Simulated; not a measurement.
# B (R-3m): V_B (site 1), q = 0

Aim: the structure, spin and electronic states of V_B (site 1) in B (R-3m) with charge 0. The model is a cell of 96 host atoms with 1 B taken out.

Method: plane-wave PAW DFT, PBEsol; relaxation and single points of a defect supercell.

## (1) The starting structure

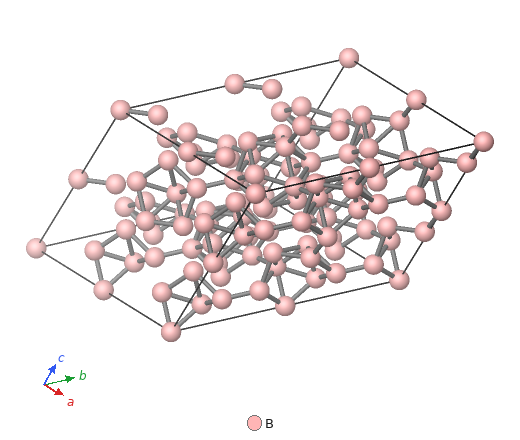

The cell as given, slightly off an axis (boron pink). Bonds to atoms that aren't drawn are left out. Some periodic images of atoms are drawn too.

The cell holds 95 atoms: 95 B. Its edges and angles: a = 10.057 Å, b = 10.057 Å, c = 10.057 Å, α = 58.0°, β = 58.0°, γ = 58.0°. It derives from B (space group R-3m). Nearest the centre at fractional (0.505, 0.505, 0.327): B6 at 1.67 Å, B39 at 1.74 Å, B61 at 1.74 Å, B79 at 1.79 Å, B35 at 1.79 Å, B58 at 1.79 Å, B45 at 2.86 Å, B67 at 2.86 Å.

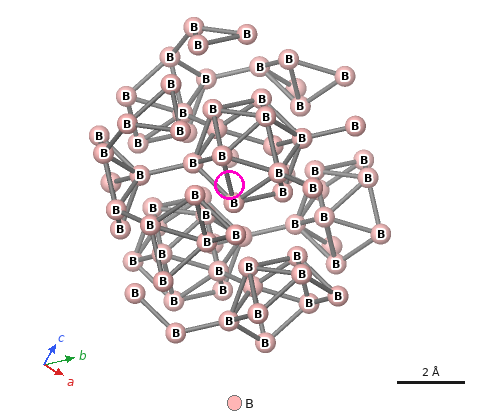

The atoms within 5 Å of the centre. A ring marks the centre wherever it is empty.

Known beforehand: the electronic dielectric constant, (10.40, 10.40, 7.74), and the static one, (10.58, 10.58, 7.78), from a response run on this crystal (DFPT, PBEsol) at that run's own cell.

The cell's shortest repeat is 9.8 Å.

Spin is on, and the cell's moment is fixed at 1 μB.

## (2) Relaxing the atoms, PBEsol

Each atom starts 0.05 Å or so off its site in a random direction: a symmetric start keeps its symmetry, and would miss off-centre moves and Jahn–Teller distortions. Forces are taken at one point at (¼, ¼, ¼). The electron count is odd, so at least one spin is unpaired; this run locks the moment at 1 μB.

Input file q0_M1.relax/input.yaml:

```yaml
crystal:
  lattice:
    - [2.43814393, 1.40766305, 4.16643309]
    - [-2.43814393, 1.40766305, 4.16643309]
    - [0.0, -2.8153261, 4.16643309]
  atoms:
    - { symbol: B, position: [0.01061714, 0.65382302, 0.01061714] }
    - { symbol: B, position: [0.01061714, 0.01061714, 0.65382302] }
    - { symbol: B, position: [0.65382302, 0.01061714, 0.01061714] }
    - { symbol: B, position: [0.34617698, 0.98938286, 0.98938286] }
    - { symbol: B, position: [0.98938286, 0.34617698, 0.98938286] }
    - { symbol: B, position: [0.98938286, 0.98938286, 0.34617698] }
    - { symbol: B, position: [0.22158835, 0.62980812, 0.22158835] }
    - { symbol: B, position: [0.22158835, 0.22158835, 0.62980812] }
    - { symbol: B, position: [0.62980812, 0.22158835, 0.22158835] }
    - { symbol: B, position: [0.37019188, 0.77841165, 0.77841165] }
    - { symbol: B, position: [0.77841165, 0.37019188, 0.77841165] }
    - { symbol: B, position: [0.77841165, 0.77841165, 0.37019188] }
  supercell: [2, 2, 2]
  defects: [{ vacancy: 73 }]
basis:
  ecutwfc: 420
  xc_grid: 2
hamiltonian:
  xc: pbesol
  pseudopotentials: { kind: paw, paw: { folder: soft_1 }, xc_functional: pbe }
kpoints:
  mp_grid: { grid: [1, 1, 1], shift: [0.25, 0.25, 0.25] }
magnetization:
  spin_polarized: true
  initial_magnetization: 1
  spin_locking: { lock_magnetization: hard }
scf:
  occupations: { method: fixed }
  max_iter: 80
output:
  forces: true
  charged_corrections: { epsilon: [10.4, 10.4, 7.74], static_epsilon: [10.58, 10.58, 7.78] }
relax:
  f_tol: 0.02
  max_steps: 80
  random_displacement: { amplitude: 0.05, seed: 2130 }
checkpoint:
  write: "../q0_M1.relax.run"
  compress: false
  write_wavefunctions: true
  write_every: 100000
```

On the command line:

```
dft run input.yaml --threads 4 --pin off --max-ram 7536MiB --backend cpu --events-out ev --progress --plain --runs-dir out
```

Numbers of over 12 decimals in the logs are rounded to 6 here.

The program printed:

```text
[... repeated set-up lines and file paths are left out, and long positions are rounded to six places ...]
Engine: dft, aarch64-unknown-linux-gnu
Pseudopotentials: kind: paw
Pseudopotential: B, paw, valence charge 3, recommended cutoff 420 eV (normal), soft_1/B.paw
Functional definition: PBEsol
  exchange = pbesol_x
  correlation = pbesol_c
Crystal: 95 atoms, lattice volume = 686.379 Å³
Basis set: ecut = 420 eV, 13449 PW (Γ), exchange–correlation on 144×144×144 points (8 copies of the dense FFT grid, shifted against one another)
Bands: 238, of which v1, the nominal top of the filled ones, is band 143 counted from 1 (142 counted from 0)
Symmetry: 1 space group operations
k-points: 1
Non-local potential: B, projectors of the file, l = 0: 2, l = 1: 2, l = 2: 1
PAW form: soft (Blöchl's): semilocal exchange-correlation on the pseudo side does not see the compensation charge
PAW frozen core: B, regenerated for the run's functional, and the local potential with it (the file was generated under x = pbe(κ = 0.804, μ = 0.219515), c = pbe(β = 0.066725))
PAW one-centre angular grid: B, 110 points (default); XC on 64 Gauss nodes
Initial density: superposition of atomic densities (chi_scale 0.1, normalization cell)
Starting moments: Σ|m| = 1 μB on 95 of 95 sites
Initial wavefunctions: pseudopotential atomic-orbital guess
Functional: x = pbesol(κ = 0.804, μ = 0.123457), c = pbesol(β = 0.046)
SCF iter   1: F=—  HF=-14530.204642 eV  |F-HF|=—  |Δ(HF+E_count)|=         —  Δρ=4.77e-2 (↑4.77e-2 ↓4.76e-2)  dr2=9.63e1  dr2_m=3.61e-2  M=1.000 μB ∫|m|=1.001 μB  β_m=0.30  ethr=3.10e-3  ⟨swp⟩=4.0  Hψ=1956  notcnv=0  defer=184
preconditioner: auto → Resta (q_TF=auto, 2.357 Å⁻¹)  ε∞=4.5  [insulator: Δε(μ)=0.313 eV  Ē_g=12.833 eV  n_scr=168 (ndim 8)  ℏωp=23.9 eV  f_vac=0.000  ε∞_Penn≈4.5]
spin=Collinear: Resta preconditioning applied to the charge; magnetization (m = ρ↑ − ρ↓) channel mixes plain (no charge-response kernel on spin).
SCF iter   2: F=—  HF=-14512.367110 eV  |F-HF|=—  |Δ(HF+E_count)|=    1.78e1  Δρ=3.36e-2 (↑3.36e-2 ↓3.35e-2)  dr2=4.59e1  dr2_m=1.86e-2  M=1.000 μB ∫|m|=1.012 μB  β_m=0.64  ethr=3.10e-3  ⟨swp⟩=2.0  Hψ=689  notcnv=0  defer=185
SCF iter   3: F=—  HF=-14495.931396 eV  |F-HF|=—  |Δ(HF+E_count)|=    1.64e1  Δρ=4.10e-3 (↑4.10e-3 ↓4.03e-3)  dr2=6.69e-1  dr2_m=7.86e-4  M=1.000 μB ∫|m|=1.090 μB  β_m=0.78  ethr=3.10e-3  ⟨swp⟩=3.0  Hψ=610  notcnv=0  defer=185
SCF iter   4: F=—  HF=-14495.791269 eV  |F-HF|=—  |Δ(HF+E_count)|=   1.40e-1  Δρ=1.17e-3 (↑1.16e-3 ↓1.17e-3)  dr2=7.83e-2  dr2_m=1.09e-4  M=1.000 μB ∫|m|=1.106 μB  β_m=0.82  ethr=2.35e-4  ⟨swp⟩=2.0  Hψ=701  notcnv=0  defer=187
SCF iter   5: F=—  HF=-14495.791196 eV  |F-HF|=—  |Δ(HF+E_count)|=   7.31e-5  Δρ=4.37e-4 (↑4.24e-4 ↓4.37e-4)  dr2=1.05e-2  dr2_m=3.86e-5  M=1.000 μB ∫|m|=1.109 μB  β_m=0.85  ethr=2.75e-5  ⟨swp⟩=2.5  Hψ=564  notcnv=0  defer=187
SCF iter   6: F=—  HF=-14495.793679 eV  |F-HF|=—  |Δ(HF+E_count)|=   2.48e-3  Δρ=1.50e-4 (↑1.50e-4 ↓1.48e-4)  dr2=1.37e-3  dr2_m=1.87e-6  M=1.000 μB ∫|m|=1.110 μB  β_m=0.88  ethr=3.69e-6  ⟨swp⟩=2.0  Hψ=457  notcnv=0  defer=187
SCF iter   7: F=—  HF=-14495.794206 eV  |F-HF|=—  |Δ(HF+E_count)|=   5.27e-4  Δρ=5.32e-5 (↑5.05e-5 ↓5.32e-5)  dr2=2.08e-4  dr2_m=3.21e-7  M=1.000 μB ∫|m|=1.110 μB  β_m=0.87  ethr=4.80e-7  ⟨swp⟩=2.0  Hψ=613  notcnv=0  defer=176
SCF iter   8: F=—  HF=-14495.794247 eV  |F-HF|=—  |Δ(HF+E_count)|=   4.06e-5  Δρ=1.49e-5 (↑1.49e-5 ↓1.45e-5)  dr2=1.17e-5  dr2_m=4.14e-8  M=1.000 μB ∫|m|=1.110 μB  β_m=0.91  ethr=7.29e-8  ⟨swp⟩=2.0  Hψ=507  notcnv=0  defer=179
SCF iter   9: F=-14495.794250 eV  HF=-14495.794251 eV  |F-HF|=1.33e-6  |Δ(HF+E_count)|=   4.58e-6  Δρ=5.48e-6 (↑5.06e-6 ↓5.48e-6)  dr2=2.21e-6  dr2_m=1.00e-8  M=1.000 μB ∫|m|=1.110 μB  ethr=3.51e-9  ⟨swp⟩=3.0  Hψ=1054  notcnv=0
SCF 1 converged in 9 iterations: F = -14495.794250 eV  dr2 = 2.21e-6
  greatest PAW one-centre occupation: 0.559 electrons in one spin orbital (limit 2), on the B atom at site 2 (counted from 0), in its partial waves of l = 0
relax step   1: F+E_penalty+E_count = -14495.79425000 eV  Δ(F+E_penalty+E_count) = +0.000e0 eV  max|allowed force component| = 1.828e0 eV/Å  Δτ_max = 0.0000 Å  (9 SCF iters, dr2 threshold 1.00e-5 eV, accepted)
[... the SCF cycles and remarks between the steps are left out from here to the last step ...]
relax step   2: F+E_penalty+E_count = -14497.75554751 eV  Δ(F+E_penalty+E_count) = -1.961e0 eV  max|allowed force component| = 9.101e-1 eV/Å  Δτ_max = 0.0901 Å  (6 SCF iters, dr2 threshold 1.00e-4 eV, accepted)
relax step   3: F+E_penalty+E_count = -14498.19660702 eV  Δ(F+E_penalty+E_count) = -4.411e-1 eV  max|allowed force component| = 6.750e-1 eV/Å  Δτ_max = 0.2000 Å  (6 SCF iters, dr2 threshold 5.18e-5 eV, accepted)
relax step   4: F+E_penalty+E_count = -14498.46421267 eV  Δ(F+E_penalty+E_count) = -2.676e-1 eV  max|allowed force component| = 5.276e-1 eV/Å  Δτ_max = 0.1579 Å  (6 SCF iters, dr2 threshold 1.00e-4 eV, accepted)
relax step   5: F+E_penalty+E_count = -14498.64343219 eV  Δ(F+E_penalty+E_count) = -1.792e-1 eV  max|allowed force component| = 9.019e-2 eV/Å  Δτ_max = 0.0662 Å  (5 SCF iters, dr2 threshold 1.00e-4 eV, accepted)
relax step   6: F+E_penalty+E_count = -14498.64657622 eV  Δ(F+E_penalty+E_count) = -3.144e-3 eV  max|allowed force component| = 4.226e-2 eV/Å  Δτ_max = 0.0099 Å  (6 SCF iters, dr2 threshold 5.08e-7 eV, accepted)
relax step   7: F+E_penalty+E_count = -14498.64748162 eV  Δ(F+E_penalty+E_count) = -9.054e-4 eV  max|allowed force component| = 2.707e-2 eV/Å  Δτ_max = 0.0048 Å  (6 SCF iters, accepted)
SCF iter   1: F=—  HF=-14498.647854 eV  |F-HF|=—  |Δ(HF+E_count)|=         —  Δρ=1.53e-4 (↑1.50e-4 ↓1.53e-4)  dr2=9.76e-4  dr2_m=2.26e-6  M=1.000 μB ∫|m|=1.109 μB  β_m=0.30  ethr=4.17e-6  ⟨swp⟩=4.0  Hψ=887  notcnv=0  defer=187
SCF iter   2: F=—  HF=-14498.647690 eV  |F-HF|=—  |Δ(HF+E_count)|=   1.65e-4  Δρ=9.85e-5 (↑9.68e-5 ↓9.85e-5)  dr2=3.06e-4  dr2_m=1.11e-6  M=1.000 μB ∫|m|=1.109 μB  β_m=0.51  ethr=3.42e-7  ⟨swp⟩=1.0  Hψ=492  notcnv=0  defer=174
SCF iter   3: F=—  HF=-14498.647594 eV  |F-HF|=—  |Δ(HF+E_count)|=   9.55e-5  Δρ=2.34e-5 (↑2.33e-5 ↓2.34e-5)  dr2=1.02e-5  dr2_m=1.12e-7  M=1.000 μB ∫|m|=1.109 μB  β_m=0.64  ethr=1.07e-7  ⟨swp⟩=2.0  Hψ=509  notcnv=0  defer=174
SCF iter   4: F=—  HF=-14498.647796 eV  |F-HF|=—  |Δ(HF+E_count)|=   2.02e-4  Δρ=3.55e-6 (↑3.55e-6 ↓3.43e-6)  dr2=3.18e-7  dr2_m=7.21e-9  M=1.000 μB ∫|m|=1.109 μB  β_m=0.71  ethr=3.59e-9  ⟨swp⟩=2.0  Hψ=583  notcnv=0  defer=174
iter 5 did not close the SCF: its close was put off for a magnetic moment that had not settled (scf_convergence_deferred on its scf_iter line)
SCF iter   5: F=-14498.647796 eV  HF=-14498.647796 eV  |F-HF|=5.14e-9  |Δ(HF+E_count)|=   2.50e-8  Δρ=1.05e-6 (↑9.24e-7 ↓1.05e-6)  dr2=2.46e-8  dr2_m=1.17e-9  M=1.000 μB ∫|m|=1.109 μB  β_m=0.77  ethr=3.51e-11  ⟨swp⟩=3.5  Hψ=1055  notcnv=0
SCF iter   6: F=-14498.647796 eV  HF=-14498.647796 eV  |F-HF|=8.37e-11  |Δ(HF+E_count)|=   2.64e-9  Δρ=2.91e-7 (↑2.91e-7 ↓2.89e-7)  dr2=2.31e-9  dr2_m=1.08e-10  M=1.000 μB ∫|m|=1.109 μB  ethr=8.64e-12  ⟨swp⟩=1.0  Hψ=958  notcnv=0
SCF 8 converged in 6 iterations: F = -14498.647796 eV  dr2 = 2.31e-9
relax step   8: F+E_penalty+E_count = -14498.64779622 eV  Δ(F+E_penalty+E_count) = -3.146e-4 eV  max|allowed force component| = 9.620e-3 eV/Å  Δτ_max = 0.0053 Å  (6 SCF iters, accepted)
NSCF: frozen V_eff on 1 k-points
the band table was solved once a step of the walk had ended and its energy, with any forces and stress, was formed, with the checks that follow a solve (2525 applications of the Hamiltonian). They found nothing against the state; [...]
SCF converged after 6 iterations
Stability checked in part: among states of this total moment the steps that led to this state did not find it unstable. No probe was made; neither looks for a lower state of another moment (fixed_total_moment; see scf.lower_state_search)
Magnetization: 1.0000 μB (143.0000 up, 142.0000 down)
Absolute magnetization: 1.1112 μB (∫|ρ↑−ρ↓|, with the PAW one-centre terms)
Spin contamination: 0.0010 ħ² per cell (⟨S²⟩ above its minimum at these occupations)
Per-site moments (μB) at R_I (Å): [(0.00126214, 0.687736), (0.00646883, 0.686932), (0.00125827, 0.687744), [... 92 left out ...]
Free energy (F): -14498.647796 eV
Harris-Foulkes:  -14498.647796 eV  (|F-HF|=8.37e-11)
Internal energy: -14498.647796 eV  (E = F + TS)
E sigma→0 (E₀):  -14498.647796 eV
Fermi energy:    9.362166 (↑ 9.362166, ↓ 8.877704) eV
--- Per-component energies (eV) ---
  E_band       = 727.572291
  E_kinetic    = 4765.279994
  E_local      = -2607.417846  (includes V_loc(G=0)·N_el)
  E_nonlocal   = 746.274345
  E_hartree    = 877.319417
  E_xc         = -3117.625080
  E_vxc        = -3683.054399  (∫ρ·V_xc dr)
  E_paw        = -7128.934077  (= ΣΔE_a)
  E_vpaw       = -248.149190  (= ΣTr[D̂ρ^β])
  E_aug_tail   = 0.000643  (compensation charges beyond the density's cutoff)
  E_ewald      = -8034.942729
  E_core_change = 1.397536  (= ΣΔE_core)
  E_smearing   = -0.000000  (= −TS)
  E_closure    = -0.000000  (closes the sum)
  Σ components = -14498.647796   (vs F -14498.647796, Δ=0.00e0)
--- Forces (eV/Å), atoms counted from 1 ---
  atom   1  B     -0.00165437    -0.00016839    -0.00059195
  atom   2  B      0.00090592     0.00264943    -0.00261534
  [... 2 atoms left out ...]
  atom   5  B     -0.00056402     0.00052915    -0.00102495
  atom   6  B     -0.00217048    -0.00621979     0.00962013
  [... 17 atoms left out ...]
  atom  24  B      0.00105076     0.00347415    -0.00115994
  [... 10 atoms left out ...]
  atom  35  B      0.00020566     0.00174611    -0.00134092
  [... 3 atoms left out ...]
  atom  39  B      0.00627471     0.00481049    -0.00143908
  [... 5 atoms left out ...]
  atom  45  B     -0.00108302    -0.00018046    -0.00004828
  [... 12 atoms left out ...]
  atom  58  B      0.00289683    -0.00257613    -0.00097172
  [... 2 atoms left out ...]
  atom  61  B     -0.00439580     0.00213947     0.00304620
  [... 5 atoms left out ...]
  atom  67  B     -0.00193717    -0.00268057     0.00047041
  [... 11 atoms left out ...]
  atom  79  B     -0.00531697    -0.00450330    -0.00084905
  [... 16 atoms left out ...]
  max |Σ_I F_I| component: 1.73e-5 eV/Å
--- Band table (eV) ---
  k-point 0 ↑: bands = ["-7.1621", "-6.7391", "-6.4009", "-6.3075", [... 230 left out ...] "18.5629", "18.6925", "18.7150", "18.7344"]
  k-point 0 ↓: bands = ["-7.1522", "-6.7102", "-6.3963", "-6.2989", [... 230 left out ...] "18.5839", "18.7092", "18.7313", "18.7546"]
--- Relaxed structure (8 steps of the walk, 8 accepted, 0 SCFs on fresh bases) ---
  F+E_penalty+E_count = -14498.64779622 eV   max|allowed force component| = 9.620e-3 eV/Å
  atoms:
    - { symbol: B, position: [0.004458, 0.325225, 0.007831] }
    - { symbol: B, position: [0.006216, 0.004957, 0.326970] }
    [... 2 atoms left out ...]
    - { symbol: B, position: [0.496991, 0.174006, 0.489977] }
    - { symbol: B, position: [0.485359, 0.483810, 0.186288] }
    [... 17 atoms left out ...]
    - { symbol: B, position: [0.392957, 0.391627, 0.662375] }
    [... 10 atoms left out ...]
    - { symbol: B, position: [0.393504, 0.691871, 0.380536] }
    [... 3 atoms left out ...]
    - { symbol: B, position: [0.336621, 0.515815, 0.477731] }
    [... 5 atoms left out ...]
    - { symbol: B, position: [0.316970, 0.610403, 0.601754] }
    [... 12 atoms left out ...]
    - { symbol: B, position: [0.693182, 0.392296, 0.380389] }
    [... 2 atoms left out ...]
    - { symbol: B, position: [0.517062, 0.335458, 0.477522] }
    [... 5 atoms left out ...]
    - { symbol: B, position: [0.611767, 0.315675, 0.601590] }
    [... 11 atoms left out ...]
    - { symbol: B, position: [0.615758, 0.614369, 0.316466] }
    [... 16 atoms left out ...]
```

It took 2.1 min on 4 threads of Arm Neoverse V1, shared host; peak memory 2 GiB.

The steps of the relaxation:

| step | energy less that of the first step (eV) | largest force component (eV/Å) |
| --- | --- | --- |
| 1 | 0.0000 | 1.8280 |
| 2 | -1.9613 | 0.9101 |
| 3 | -2.4024 | 0.6750 |
| 4 | -2.6700 | 0.5276 |
| 5 | -2.8492 | 0.0902 |
| 6 | -2.8523 | 0.0423 |
| 7 | -2.8532 | 0.0271 |
| 8 | -2.8535 | 0.0096 |

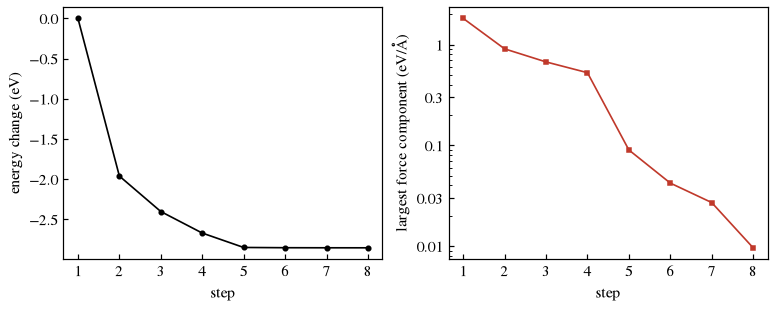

Energy and largest force along the relaxation.

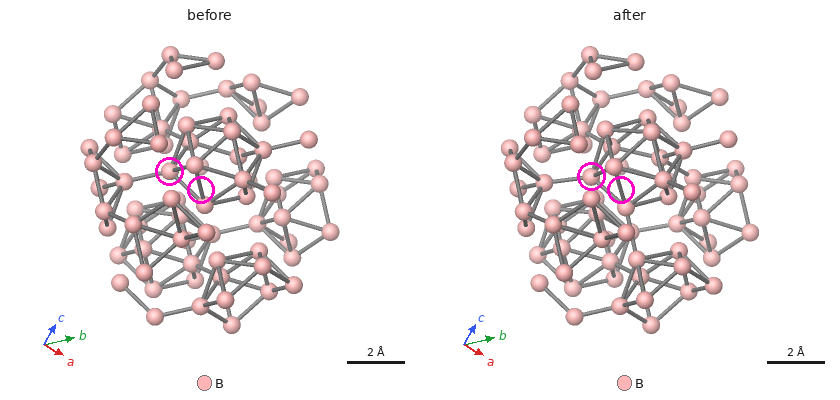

Before and after: the atoms that start within 5 Å of the centre. B61, which moves most, is ringed if it is among them. A ring with no atom in it marks the empty centre.

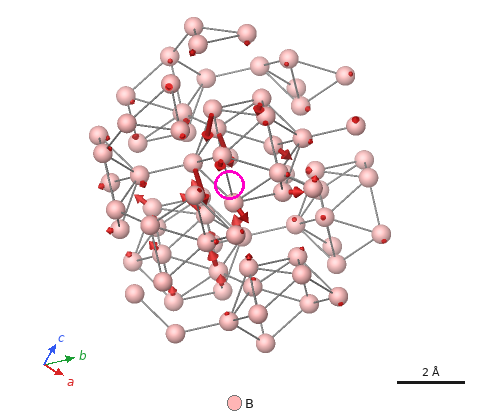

Displacements in the relaxation from the typed sites near the centre, exaggerated, the mean shift taken out; the longest in the cell stands for 0.23 Å. A ring marks the centre wherever it is empty.

The atoms that moved most (Å, from the sites as typed, ahead of the random displacement, the mean shift of all atoms taken out):

| atom | dx | dy | dz | length |
| --- | --- | --- | --- | --- |
| B61 | 0.009 | 0.219 | -0.058 | 0.227 |
| B39 | -0.010 | 0.218 | -0.057 | 0.225 |
| B24 | 0.000 | 0.151 | -0.134 | 0.201 |
| B6 | 0.001 | -0.126 | -0.054 | 0.137 |
| B41 | -0.001 | -0.102 | 0.025 | 0.105 |
| B64 | 0.002 | -0.101 | 0.025 | 0.104 |
| B58 | 0.018 | 0.087 | 0.024 | 0.092 |
| B79 | 0.000 | 0.021 | 0.088 | 0.091 |

The largest force component ends at 0.0096 eV/Å, within the tolerance of 0.02 eV/Å. The energy fell by 2.85 eV, counted from the randomly displaced start.

Neighbours of the ideal centre at the end:

| atom | distance (Å) |
| --- | --- |
| B39 | 1.563 |
| B61 | 1.569 |
| B6 | 1.661 |
| B35 | 1.808 |
| B58 | 1.818 |
| B79 | 1.869 |
| B24 | 2.685 |
| B41 | 2.772 |
| B64 | 2.777 |
| B45 | 2.788 |
| B67 | 2.793 |

(Part 1 of 2 ends here.)

[Logs are printed without paths, hosts, clocks, repeated set-up lines and the standing remarks that a program may print on its own settings, such as how far it seeks lower states.]

[Hosts, paths, dates, database ids (printed as entryN), source tags and the programs' standing remarks are cut or masked in the printed files.]

[A defect's name tells the site on which it was built; relaxed atoms can leave that site.]

[For some hosts the program warned that the k-mesh of the response run may be too coarse for force constants and the static dielectric constant; such warnings are not shown here.]
